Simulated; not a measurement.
# Birefringence of PbI₂

PbI₂ in the trigonal space group P3̄m1; a = 4.555 Å and c = 6.977 Å. The program computed the response with PBEsol, for independent particles, on a mesh of 9 × 9 × 5 k-points with the bands interpolated in between.

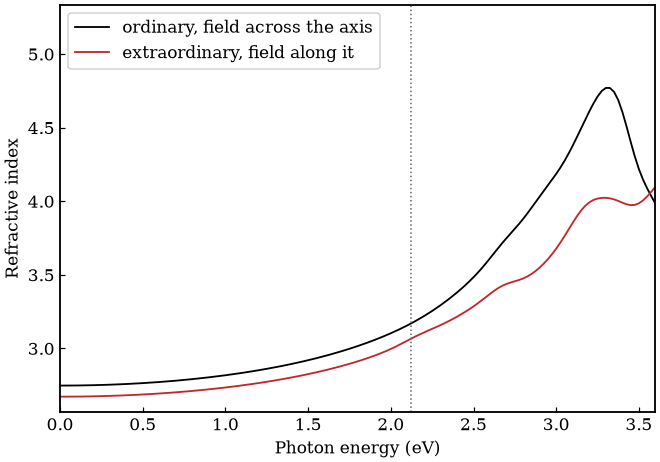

| photon energy (eV) | ordinary | extraordinary | difference |
| --- | --- | --- | --- |
| 0 | 2.748 | 2.672 | −0.076 |
| 1 | 2.818 | 2.735 | −0.083 |

In this calculation the crystal is optically negative below the gap: light polarised along the optic axis sees the lower index, and the difference far below the gap is −0.076. At 2.0 eV, just below the smallest vertical gap of 2.12 eV, it is −0.107. The dotted line marks that gap. The run leaves out local fields, which act differently on the two directions, so the difference may come out otherwise with them.

Excitons, which would raise the index near the gap, are left out. Two errors of the gap work against each other: PBEsol as a rule makes it too small, and leaving out spin–orbit coupling, which is sizeable for Pb and I, as a rule makes it too large.

Cost of the run (SCF, optical response and bands, PBEsol, PbI2, 3 atoms, k-mesh 6×6×4, cutoff 420 eV, dense mesh 9×9×5): 15 s of wall time on 4 threads of AMD EPYC 9R45 (Zen 5), shared host.
